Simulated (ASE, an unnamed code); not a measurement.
**NaH9C4O7 (P-1) (84 atoms): cheaper and dearer calculations compared**

One fixed geometry of NaH9C4O7 (P-1) (84 atoms) is solved on a ladder of settings. A setting counts as converged where the r.m.s. difference of forces stays under 1 % of the r.m.s. force.

Calculated with the unnamed code; Kohn-Sham DFT, PBE+D3(BJ), PAW (set soft_2), plane waves.

### 1. Set-up

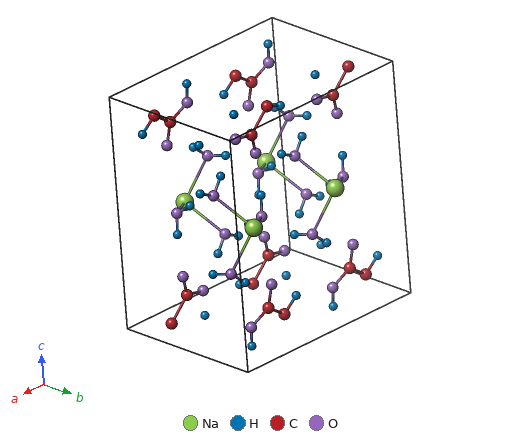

Start, viewed slightly off an axis; sodium green, hydrogen blue, carbon red, oxygen purple. Bonds to atoms that aren't drawn are left out. Some periodic images of atoms are drawn too.

The cell holds 84 atoms: 4 Na, 36 H, 16 C and 28 O. Its edges and angles: a = 11.912 Å, b = 6.392 Å, c = 11.230 Å, α = 104.2°, β = 91.5°, γ = 100.2°. It derives from NaH9C4O7 (P-1), repeated 2×1×1. NaH9C4O7, space group P-1, structure from the Crystallography Open Database, 2 x 1 x 1 conventional cells; positions as listed; bonds to H set to neutron lengths (C-H 1.089, N-H 1.015, O-H 0.983, B-H 1.19 Å) where the listed ones are shorter.

### 2. Plane-wave single point

This run is the reference for what follows, at a cutoff of 420 eV.

Contents of input.yaml:

```yaml
crystal:
  lattice:
    - [11.912, 0.0, 0.0]
    - [-1.13193, 6.29098, 0.0]
    - [-0.30376, -2.8479, 10.85864]
  atoms:
    - { symbol: Na, position: [0.12682, 0.03707, 0.42647] }
    - { symbol: Na, position: [0.37318, 0.96293, 0.57353] }
    - { symbol: H, position: [0.295, 0.755, 0.997] }
    - { symbol: H, position: [0.205, 0.245, 0.003] }
    - { symbol: H, position: [0.0359, 0.7937, 0.13392] }
    - { symbol: H, position: [0.4641, 0.2063, 0.86608] }
    - { symbol: H, position: [0.99105, 0.72007, 0.92481] }
    - { symbol: H, position: [0.50895, 0.27993, 0.07519] }
    - { symbol: H, position: [0.12464, 0.14254, 0.68192] }
    - { symbol: H, position: [0.37536, 0.85746, 0.31808] }
    - { symbol: H, position: [0.06746, 0.3303, 0.66215] }
    - { symbol: H, position: [0.43254, 0.6697, 0.33785] }
    - { symbol: H, position: [0.03585, 0.34127, 0.30547] }
    - { symbol: H, position: [0.46415, 0.65873, 0.69453] }
    - { symbol: H, position: [0.16274, 0.33686, 0.27197] }
    - { symbol: H, position: [0.33726, 0.66314, 0.72803] }
    - { symbol: H, position: [0.15262, 0.72954, 0.59468] }
    - { symbol: H, position: [0.34738, 0.27046, 0.40532] }
    - { symbol: H, position: [0.15972, 0.61376, 0.45087] }
    - { symbol: H, position: [0.34028, 0.38624, 0.54913] }
    - { symbol: C, position: [0.21845, 0.811, 0.14628] }
    - { symbol: C, position: [0.28155, 0.189, 0.85372] }
    - { symbol: C, position: [0.10715, 0.7828, 0.07538] }
    - { symbol: C, position: [0.39285, 0.2172, 0.92462] }
    - { symbol: C, position: [0.08035, 0.7339, 0.95486] }
    - { symbol: C, position: [0.41965, 0.2661, 0.04514] }
    - { symbol: C, position: [0.15335, 0.6893, 0.8482] }
    - { symbol: C, position: [0.34665, 0.3107, 0.1518] }
    - { symbol: O, position: [0.2224, 0.8601, 0.25839] }
    - { symbol: O, position: [0.2776, 0.1399, 0.74161] }
    - { symbol: O, position: [0.31035, 0.785, 0.08892] }
    - { symbol: O, position: [0.18965, 0.215, 0.91108] }
    - { symbol: O, position: [0.10425, 0.6407, 0.7431] }
    - { symbol: O, position: [0.39575, 0.3593, 0.2569] }
    - { symbol: O, position: [0.25975, 0.7022, 0.86799] }
    - { symbol: O, position: [0.24025, 0.2978, 0.13201] }
    - { symbol: O, position: [0.0646, 0.1718, 0.62989] }
    - { symbol: O, position: [0.4354, 0.8282, 0.37011] }
    - { symbol: O, position: [0.1121, 0.3376, 0.33969] }
    - { symbol: O, position: [0.3879, 0.6624, 0.66031] }
    - { symbol: O, position: [0.1757, 0.7532, 0.51489] }
    - { symbol: O, position: [0.3243, 0.2468, 0.48511] }
    - { symbol: Na, position: [0.62682, 0.03707, 0.42647] }
    - { symbol: Na, position: [0.87318, 0.96293, 0.57353] }
    - { symbol: H, position: [0.795, 0.755, 0.997] }
    - { symbol: H, position: [0.705, 0.245, 0.003] }
    - { symbol: H, position: [0.5359, 0.7937, 0.13392] }
    - { symbol: H, position: [0.9641, 0.2063, 0.86608] }
    - { symbol: H, position: [0.49105, 0.72007, 0.92481] }
    - { symbol: H, position: [0.00895, 0.27993, 0.07519] }
    - { symbol: H, position: [0.62464, 0.14254, 0.68192] }
    - { symbol: H, position: [0.87536, 0.85746, 0.31808] }
    - { symbol: H, position: [0.56746, 0.3303, 0.66215] }
    - { symbol: H, position: [0.93254, 0.6697, 0.33785] }
    - { symbol: H, position: [0.53585, 0.34127, 0.30547] }
    - { symbol: H, position: [0.96415, 0.65873, 0.69453] }
    - { symbol: H, position: [0.66274, 0.33686, 0.27197] }
    - { symbol: H, position: [0.83726, 0.66314, 0.72803] }
    - { symbol: H, position: [0.65262, 0.72954, 0.59468] }
    - { symbol: H, position: [0.84738, 0.27046, 0.40532] }
    - { symbol: H, position: [0.65972, 0.61376, 0.45087] }
    - { symbol: H, position: [0.84028, 0.38624, 0.54913] }
    - { symbol: C, position: [0.71845, 0.811, 0.14628] }
    - { symbol: C, position: [0.78155, 0.189, 0.85372] }
    - { symbol: C, position: [0.60715, 0.7828, 0.07538] }
    - { symbol: C, position: [0.89285, 0.2172, 0.92462] }
    - { symbol: C, position: [0.58035, 0.7339, 0.95486] }
    - { symbol: C, position: [0.91965, 0.2661, 0.04514] }
    - { symbol: C, position: [0.65335, 0.6893, 0.8482] }
    - { symbol: C, position: [0.84665, 0.3107, 0.1518] }
    - { symbol: O, position: [0.7224, 0.8601, 0.25839] }
    - { symbol: O, position: [0.7776, 0.1399, 0.74161] }
    - { symbol: O, position: [0.81035, 0.785, 0.08892] }
    - { symbol: O, position: [0.68965, 0.215, 0.91108] }
    - { symbol: O, position: [0.60425, 0.6407, 0.7431] }
    - { symbol: O, position: [0.89575, 0.3593, 0.2569] }
    - { symbol: O, position: [0.75975, 0.7022, 0.86799] }
    - { symbol: O, position: [0.74025, 0.2978, 0.13201] }
    - { symbol: O, position: [0.5646, 0.1718, 0.62989] }
    - { symbol: O, position: [0.9354, 0.8282, 0.37011] }
    - { symbol: O, position: [0.6121, 0.3376, 0.33969] }
    - { symbol: O, position: [0.8879, 0.6624, 0.66031] }
    - { symbol: O, position: [0.6757, 0.7532, 0.51489] }
    - { symbol: O, position: [0.8243, 0.2468, 0.48511] }
kpoints:
  mp_grid: { grid: [1, 2, 1] }
hamiltonian:
  xc: pbe
  dispersion: d3bj
scf:
  occupations: { method: gaussian, width: 0.025 }
output:
  forces: true
  stress: true
  populations: intrinsic
  dos:
    method: { smearing: { sigma: 0.15 } }
    de: 0.1
    projected: { site_lists: { C: [C], H: [H], Na: [Na], O: [O] } }
  eigenvalues: true
  write_density: true
  write_potential: true
  volumetric_format: npy
  elf: true
```

Started as:

```bash
> dft run input.yaml --threads 4 --pin off --max-ram 8192MiB --backend cpu --events-out ev --progress --plain --runs-dir out
```

Numbers of over 12 decimals in the logs are rounded to 6 here.

Output:

```text
Engine: dft, x86_64-unknown-linux-gnu
Pseudopotentials: kind: paw
Pseudopotential: Na, paw, valence charge 9, recommended cutoff 420 eV (normal), Na.paw
Pseudopotential: H, paw, valence charge 1, recommended cutoff 420 eV (normal), H.paw
Pseudopotential: C, paw, valence charge 4, recommended cutoff 420 eV (normal), C.paw
Pseudopotential: O, paw, valence charge 6, recommended cutoff 420 eV (normal), O.paw
[... 5 lines on functional and potentials left out ...]
Crystal: 84 atoms, lattice volume = 813.726 Å³
Basis set: ecut = 420 eV, 15905 PW (Γ), exchange–correlation on 160×90×160 points (8 copies of the dense FFT grid, shifted against one another)
Bands: 236, of which v1, the nominal top of the filled ones, is band 152 counted from 1 (151 counted from 0)
Symmetry: 4 space group operations
Space group: P-1 (ITA 2), of the structure as read, at distance tolerance 9.3e-5 Å
k-points: 2
[... 9 lines on functional and potentials left out ...]
Initial density: superposition of atomic densities (neutral atoms: chi_scale 0, normalization atom), corrected by the library's trained network
Initial wavefunctions: pseudopotential atomic-orbital guess
Functional: x = pbe(κ = 0.804, μ = 0.219515), c = pbe(β = 0.066725)
SCF iter   1: F=—  HF=-26434.174153 eV  |F-HF|=—  |Δ(HF+E_count)|=         —  Δρ=5.55e-3  dr2=6.43e-1  ethr=1.77e-3  ⟨swp⟩=6.0  Hψ=2120  notcnv=0  defer=36
preconditioner: auto → Resta (q_TF=auto, 2.315 Å⁻¹)  ε∞=2.5  [insulator: Δε(μ)=3.288 eV  Ē_g=18.474 eV  σ=0.025 eV  W_gap=1.00  n_scr=172 (ndim 8)  ℏωp=22.4 eV  f_vac=0.167  D(μ)=0.00/eV (n_scr^D=0)  ε∞_Penn≈2.5]
SCF iter   2: F=—  HF=-26433.973846 eV  |F-HF|=—  |Δ(HF+E_count)|=   2.00e-1  Δρ=3.05e-3  dr2=1.27e-1  ethr=2.11e-4  ⟨swp⟩=2.0  Hψ=573  notcnv=0  defer=160
SCF iter   3: F=—  HF=-26433.923997 eV  |F-HF|=—  |Δ(HF+E_count)|=   4.98e-2  Δρ=1.41e-3  dr2=2.76e-2  ethr=4.18e-5  ⟨swp⟩=2.0  Hψ=504  notcnv=0  defer=160
SCF iter   4: F=—  HF=-26433.915556 eV  |F-HF|=—  |Δ(HF+E_count)|=   8.44e-3  Δρ=6.92e-4  dr2=3.68e-3  ethr=9.07e-6  ⟨swp⟩=2.5  Hψ=748  notcnv=0  defer=160
SCF iter   5: F=—  HF=-26433.915366 eV  |F-HF|=—  |Δ(HF+E_count)|=   1.90e-4  Δρ=4.17e-4  dr2=1.33e-3  ethr=1.21e-6  ⟨swp⟩=2.0  Hψ=600  notcnv=0  defer=160
SCF iter   6: F=—  HF=-26433.915188 eV  |F-HF|=—  |Δ(HF+E_count)|=   1.78e-4  Δρ=1.25e-4  dr2=9.09e-5  ethr=4.37e-7  ⟨swp⟩=2.0  Hψ=600  notcnv=0  defer=160
SCF iter   7: F=—  HF=-26433.914499 eV  |F-HF|=—  |Δ(HF+E_count)|=   6.89e-4  Δρ=4.39e-5  dr2=1.38e-5  ethr=2.99e-8  ⟨swp⟩=2.0  Hψ=600  notcnv=0  defer=160
SCF iter   8: F=—  HF=-26433.914502 eV  |F-HF|=—  |Δ(HF+E_count)|=   3.61e-6  Δρ=1.42e-5  dr2=1.38e-6  ethr=4.55e-9  ⟨swp⟩=2.0  Hψ=572  notcnv=0  defer=160
SCF iter   9: F=—  HF=-26433.914504 eV  |F-HF|=—  |Δ(HF+E_count)|=   1.36e-6  Δρ=7.74e-6  dr2=3.74e-7  ethr=4.54e-10  ⟨swp⟩=2.0  Hψ=608  notcnv=0  defer=160
SCF iter  10: F=-26433.914504 eV  HF=-26433.914504 eV  |F-HF|=2.01e-8  |Δ(HF+E_count)|=   1.52e-7  Δρ=2.81e-6  dr2=5.91e-8  ethr=3.29e-11  ⟨swp⟩=16.5  Hψ=4463  notcnv=0
SCF 1 converged in 10 iterations: F = -26433.914504 eV  dr2 = 5.91e-8
  greatest PAW one-centre occupation: 0.999 electrons in one spin orbital (limit 2), on the Na atom at site 43 (counted from 0), in its partial waves of l = 0
SCF converged after 10 iterations
Free energy (F): -26433.914504 eV
Harris-Foulkes:  -26433.914504 eV  (|F-HF|=2.01e-8)
Internal energy: -26433.914504 eV  (E = F + TS)
E sigma→0 (E₀):  -26433.914504 eV
Fermi energy:    1.268339 eV
--- Per-component energies (eV) ---
  E_band       = -2884.286141
  E_kinetic    = 7349.473950
  E_local      = -24367.812621  (includes V_loc(G=0)·N_el)
  E_nonlocal   = 2315.373282
  E_hartree    = 8653.647739
  E_xc         = -3294.422843
  E_vxc        = -4177.966645  (∫ρ·V_xc dr)
  E_paw        = -7103.603709  (= ΣΔE_a)
  E_vpaw       = -1310.669277  (= ΣTr[D̂ρ^β])
  E_aug_tail   = 0.025727  (compensation charges beyond the density's cutoff)
  E_ewald      = -9980.920668
  E_disp       = -5.675362  (pairwise vdW)
  E_smearing   = -0.000000  (= −TS)
  E_closure    = -0.000000  (closes the sum)
  Σ components = -26433.914504   (vs F -26433.914504, Δ=0.00e0)
--- Forces (eV/Å), atoms counted from 1 ---
  atom   1  Na     0.02941173     0.05858230     0.08667298
  atom   2  Na    -0.02941173    -0.05858230    -0.08667298
  atom   3  H     -0.25885839    -0.05656083    -1.15402062
  atom   4  H      0.25885839     0.05656083     1.15402062
  atom   5  H     -0.01168445     0.19982785     0.18342922
  atom   6  H      0.01168445    -0.19982785    -0.18342922
  atom   7  H     -0.09402198    -0.02624507     0.03085660
  atom   8  H      0.09402198     0.02624507    -0.03085660
  atom   9  H      0.19494079     0.04972391    -0.09461215
  atom  10  H     -0.19494079    -0.04972391     0.09461215
  atom  11  H      0.11414614    -0.06719518    -0.08568077
  atom  12  H     -0.11414614     0.06719518     0.08568077
  atom  13  H     -0.14787269     0.05744226    -0.22071257
  atom  14  H      0.14787269    -0.05744226     0.22071257
[...]
atom  83  O      0.02405339     0.62800398     0.18177367
  atom  84  O     -0.02405339    -0.62800398    -0.18177367
  max |Σ_I F_I| component: 4.16e-16 eV/Å
--- Stress (GPa, compression-positive) ---
        1.983915      -0.026669       0.567543
       -0.026669      -0.181763      -0.302050
        0.567541      -0.302051       4.861373
  P = ⅓ Tr σ = 2.2212 GPa (22.212 kbar)
--- Band table (eV) ---
  k-point 0: bands = ["-48.0568", "-48.0560", "-48.0559", "-48.0551", [... 220 levels ...], "12.7475", "12.7769", "12.8753", "12.9458", "12.9569", "12.9701", "12.9860", "13.1348", "13.1434", "13.2122", "13.2733", "13.3224"]
  k-point 1: bands = ["-48.0568", "-48.0560", "-48.0559", "-48.0551", [... 220 levels ...], "12.8096", "12.8610", "12.8777", "12.8892", "12.9787", "13.0240", "13.1054", "13.1057", "13.2210", "13.2635", "13.2994", "13.3699"]
--- intrinsic populations: 84 sites ---
  site symbol       q [e]
     0     Na      8.2342
     1     Na      8.2342
     2      H      0.6316
[...]
83      O      6.8189
  spilling = -0.000000 (of n_electrons = 304.000000)
```

Run time: 9.1 s. Hardware: 4 threads of Intel Xeon Platinum 8488C (Sapphire Rapids), shared host; peak memory 2 GiB.

Read from the output:

```yaml
free_energy: -26433.9145 eV
free_energy_per_atom: -314.6895 eV/atom
scf_cycles: 10
pressure: 2.221 GPa
r_m_s_force_component: 0.4718 eV/Å
longest_force: 1.486 eV/Å
fermi_energy: 1.268 eV
spacing_of_highest_filled_and_lowest_empty_level: 3.093 eV
```

The r.m.s. force component of 0.47 eV/Å and the pressure of 2.2 GPa set the scale for the differences below.

### 3. Γ point alone

Dropping to Γ tests how far the cell itself samples the zone.

input.yaml, the sections that differ from step 2:

```yaml
kpoints:
  mp_grid: { grid: [1, 1, 1] }
output:
  forces: true
  stress: true
  populations: true
  dos:
    method: { smearing: { sigma: 0.1 } }
    de: 0.1
    projected: { site_lists: { C: [C], H: [H], Na: [Na], O: [O] } }
  eigenvalues: true
# crystal, hamiltonian, scf: as in step 2
```

Output:

```text
[...]
Crystal: 84 atoms, lattice volume = 813.726 Å³
Basis set: ecut = 420 eV, 15905 PW (Γ), exchange–correlation on 160×90×160 points (8 copies of the dense FFT grid, shifted against one another)
Bands: 236, of which v1, the nominal top of the filled ones, is band 152 counted from 1 (151 counted from 0)
Symmetry: 4 space group operations
[...]
k-points: 1
[...]
SCF iter   1: F=—  HF=-26433.957875 eV  |F-HF|=—  |Δ(HF+E_count)|=         —  Δρ=5.62e-3  dr2=6.47e-1  ethr=1.77e-3  ⟨swp⟩=7.0  Hψ=1176  notcnv=0
[...]
SCF iter  10: F=-26433.697045 eV  HF=-26433.697045 eV  |F-HF|=1.17e-8  |Δ(HF+E_count)|=   1.51e-7  Δρ=2.62e-6  dr2=5.12e-8  ethr=3.29e-11  ⟨swp⟩=12.0  Hψ=1705  notcnv=0
SCF 1 converged in 10 iterations: F = -26433.697045 eV  dr2 = 5.12e-8
[...]
SCF converged after 10 iterations
Free energy (F): -26433.697045 eV
[...]
Internal energy: -26433.697045 eV  (E = F + TS)
E sigma→0 (E₀):  -26433.697045 eV
Fermi energy:    1.268727 eV
[...]
--- Forces (eV/Å), atoms counted from 1 ---
  atom   1  Na     0.03004857     0.06095638     0.08654347
  atom   2  Na    -0.03004857    -0.06095638    -0.08654347
  atom   3  H     -0.25820874    -0.05614106    -1.15086651
  atom   4  H      0.25820874     0.05614106     1.15086651
  atom   5  H     -0.01128160     0.20124817     0.18220961
  atom   6  H      0.01128160    -0.20124817    -0.18220961
  atom   7  H     -0.12247486    -0.02728886     0.02989306
  atom   8  H      0.12247486     0.02728886    -0.02989306
  atom   9  H      0.19843119     0.04849151    -0.09340473
  atom  10  H     -0.19843119    -0.04849151     0.09340473
  atom  11  H      0.11767074    -0.09368501    -0.10327876
  atom  12  H     -0.11767074     0.09368501     0.10327876
  atom  13  H     -0.13892559     0.06001448    -0.21640247
  atom  14  H      0.13892559    -0.06001448     0.21640247
[...]
atom  83  O      0.01987622     0.63153300     0.17938957
  atom  84  O     -0.01987622    -0.63153300    -0.17938957
  max |Σ_I F_I| component: 8.60e-16 eV/Å
--- Stress (GPa, compression-positive) ---
        1.899202      -0.087817       0.573907
       -0.087816       0.029346      -0.322557
        0.573905      -0.322557       4.873345
  P = ⅓ Tr σ = 2.2673 GPa (22.673 kbar)
--- Band table (eV) ---
[...]
--- Löwdin populations: 84 sites ---
  site symbol       q [e]
     0     Na      8.2253
     1     Na      8.2253
     2      H      0.6240
[...]
83      O      6.7450
  spilling = 0.010119 (of n_electrons = 304.000000)
```

Run time: 4.6 s. Hardware: 4 threads; peak memory 0.98 GiB; 16 s of CPU time.

Forces differ from the reference by 23 meV/Å r.m.s., 4.9 % of their size, over a tolerance of 1 %; the energy by +2.6 meV/atom and the pressure by +0.046 GPa. The setting is coarser than the default on purpose.

### 4. Own harder PAW set (930 eV)

Another set of potentials is tried, to see how much of the result hangs on them. Both sets freeze the same number of core electrons. Besides, the cutoff goes from 420 to 930 eV.

This step: Kohn-Sham DFT, PBE+D3(BJ), PAW (dft set), plane waves (unnamed code).

input.yaml, the sections that differ from step 3:

```yaml
kpoints:
  mp_grid: { grid: [1, 2, 1] }
hamiltonian:
  xc: pbe
  dispersion: d3bj
  pseudopotentials: { kind: paw, source: dft }
output:
  forces: true
  stress: true
  populations: true
  dos:
    method: { smearing: { sigma: 0.15 } }
    de: 0.1
    projected: { site_lists: { C: [C], H: [H], Na: [Na], O: [O] } }
  eigenvalues: true
# crystal, scf: as in step 3
```

Output:

```text
[...]
Crystal: 84 atoms, lattice volume = 813.726 Å³
Basis set: ecut = 930 eV, 52371 PW (Γ), exchange–correlation on 270×144×250 points (8 copies of the dense FFT grid, shifted against one another)
Bands: 236, of which v1, the nominal top of the filled ones, is band 152 counted from 1 (151 counted from 0)
Symmetry: 4 space group operations
[...]
k-points: 2
[...]
SCF iter   1: F=—  HF=-26479.389432 eV  |F-HF|=—  |Δ(HF+E_count)|=         —  Δρ=1.26e-1  dr2=1.19e2  ethr=3.10e-3  ⟨swp⟩=6.0  Hψ=2151  notcnv=0  defer=56
[...]
SCF iter  11: F=—  HF=-26434.243647 eV  |F-HF|=—  |Δ(HF+E_count)|=   5.27e-6  Δρ=8.24e-6  dr2=4.72e-7  ethr=1.84e-9  ⟨swp⟩=2.0  Hψ=608  notcnv=0  defer=160
SCF iter  12: F=-26434.243647 eV  HF=-26434.243647 eV  |F-HF|=7.72e-8  |Δ(HF+E_count)|=   6.42e-7  Δρ=3.16e-6  dr2=6.17e-8  ethr=3.29e-11  ⟨swp⟩=17.5  Hψ=4064  notcnv=0
SCF 1 converged in 12 iterations: F = -26434.243647 eV  dr2 = 6.17e-8
[...]
SCF converged after 12 iterations
Free energy (F): -26434.243647 eV
[...]
Internal energy: -26434.243647 eV  (E = F + TS)
E sigma→0 (E₀):  -26434.243647 eV
Fermi energy:    1.234184 eV
[...]
Σ components = -26434.243647   (vs F -26434.243647, Δ=0.00e0)
--- Forces (eV/Å), atoms counted from 1 ---
  atom   1  Na     0.02901675     0.05875214     0.08582167
  atom   2  Na    -0.02901675    -0.05875214    -0.08582167
  atom   3  H     -0.26009774    -0.05735615    -1.15452215
  atom   4  H      0.26009774     0.05735615     1.15452215
[...]
atom  84  O     -0.01746551    -0.60699351    -0.18683284
  max |Σ_I F_I| component: 1.11e-16 eV/Å
--- Stress (GPa, compression-positive) ---
        1.966251      -0.024796       0.561435
       -0.024796      -0.197324      -0.298811
        0.561435      -0.298811       4.808899
  P = ⅓ Tr σ = 2.1926 GPa (21.926 kbar)
--- Band table (eV) ---
[...]
--- Löwdin populations: 84 sites ---
  site symbol       q [e]
     0     Na      8.2332
     1     Na      8.2332
     2      H      0.6234
[...]
83      O      6.7397
  spilling = 0.010243 (of n_electrons = 304.000000)
```

Wall time 32 s (4 threads); peak memory 6.3 GiB; 2 min of CPU time.

Keys that differ from the reference: hamiltonian.pseudopotentials.kind = "paw" and hamiltonian.pseudopotentials.source = "dft".

Forces differ from the reference by 8.9 meV/Å r.m.s., 1.9 % of their size; the pressure by -0.029 GPa. It took 32 s and 12 cycles; the reference's time can't be set against it, since the two runs asked for unlike analyses.

(Part 1 of 4 ends here.)

[Logs are printed without paths, hosts, clocks, repeated set-up lines and the standing remarks that a program may print on its own settings, such as how far it seeks lower states.]

[Hosts, paths, dates, database ids (printed as entryN), source tags and the programs' standing remarks are cut or masked in the printed files.]
